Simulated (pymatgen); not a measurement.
# Powder pattern of KF

Carobbiite (KF) in the cubic space group Fm3̄m, a = 5.344 Å. What is shown is a simulation from the crystal structure: Cu Kα₁ radiation (1.5406 Å), from 10° to 80°, kinematic theory, B factors of 1.6 to 1.7 Å². Lines under 1 % of the strongest are left out.

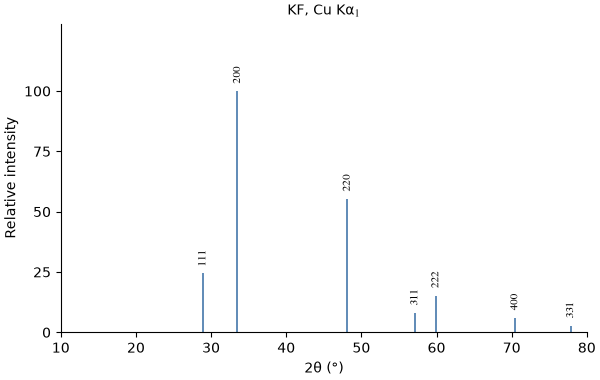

The strongest line is (200) at 2θ = 33.51°, which by Bragg's law belongs to a spacing of 2.672 Å. The next strongest, (220) at 48.12°, reaches 55 % of it. Mixed indices such as (100) or (110) don't occur, because the cell is face-centred. In a cubic cell a = d√(h² + k² + l²); (200) at 33.51° has d = 2.6719 Å and so gives a = 2.6719 × √4 = 5.344 Å.

Cost of the run (pymatgen, X-ray powder pattern, KF): 1.4 s of wall time on 1 thread of Arm Neoverse V1, shared host.
